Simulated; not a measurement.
System: EuSn2Ir2, space group I4/mmm.

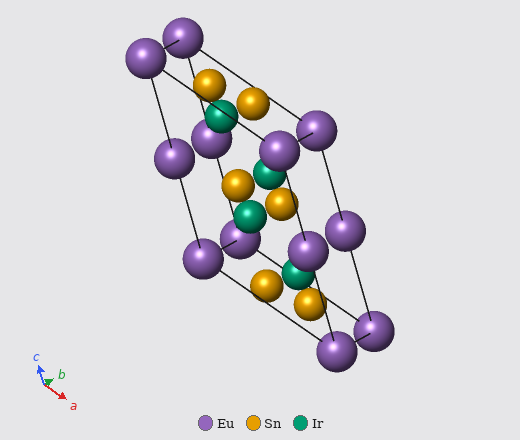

The structure (europium purple, tin orange, iridium teal). Some periodic images of atoms are drawn too.

```xyz
10
Lattice="-2.2160 2.2160 5.7915 2.2160 -2.2160 5.7915 4.4321 4.4321 -11.5829" Properties=species:S:1:pos:R:3 pbc="T T T"
Eu    0.0000    0.0000    0.0000
Eu    2.2160    2.2160   -5.7915
Sn    0.0000    0.0000    4.3128
Sn    2.2160    2.2160   -1.4787
Sn    0.0000    0.0000    7.2702
Sn    2.2160    2.2160    1.4787
Ir    0.0000    2.2160    2.8957
Ir    2.2160    4.4321   -2.8957
Ir    2.2160    0.0000    2.8957
Ir    4.4321    2.2160   -2.8957
```

Method: PBE with U = 6 eV on Eu f; plane-wave spin-polarised DFT, collinear, default PAW files, self-consistent single point. Settings: cutoff 420 eV, 12×12×6 k-mesh, Fermi-Dirac occupations, smearing width 0.15 eV, search for lower states off, initial order antiferro q=(0,0,1/2) +-, supercell matrix ([1, 0, 0], [0, 1, 0], [0, 0, 2]), start orbitals atoms, starting moments 7 -7 0 0 0 0 0 0 0 0 μB. Functional: PBE with U = 6 eV on Eu f. The program's own search for lower states was off in the run that this rests on. The 4f shell is half filled, so it carries no orbital moment to first order.

Give the site moment at this level of theory.

By Hund's rule a half-filled 4f shell holds seven parallel spins, so Eu carries about 7 μB. Opposed moments of equal size cancel, so the cell has no net moment. Symmetry leaves 3 kinds of site among the 10 atoms, and equivalent atoms carry values of equal size. Of the site moment by atom, the largest in size is 6.96 μB, on Eu1.

Site moment by atom:

```csv
atom,site moment (μB)
Eu1,6.96
Eu2,-6.96
Sn3,0.00
Sn4,0.00
Sn5,0.00
Sn6,0.00
Ir7,0.00
Ir8,0.00
Ir9,0.00
Ir10,0.00
```

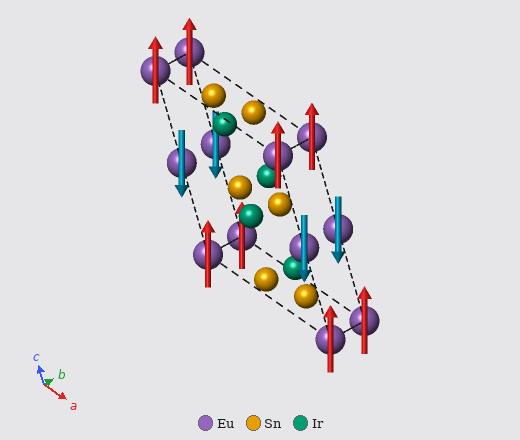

Site moment as arrows, the longest 6.96 μB. Up and down stand for the sign. Arrows give size and sign along the axis of quantisation, drawn up and down the page. The two directions have two colours.

Measured cost: 4 min on 2 threads of Arm Neoverse V2, shared host (SCF, PBE+U, spin-polarised, EuSn2Ir2, 10 atoms, k-mesh 12×12×6, cutoff 420 eV).

[Logs and program files are shortened in this print: banners, set-up blocks, solver, clock and traceback lines can be left out without a mark of their own.]

[Logs are printed without paths, hosts, clocks, repeated set-up lines and the standing remarks that a program may print on its own settings, such as how far it seeks lower states.]

[Hosts, paths, dates, database ids (printed as entryN), source tags and the programs' standing remarks are cut or masked in the printed files.]

[Where a cell is said to come from a database of computed structures, the database is the Materials Project.]
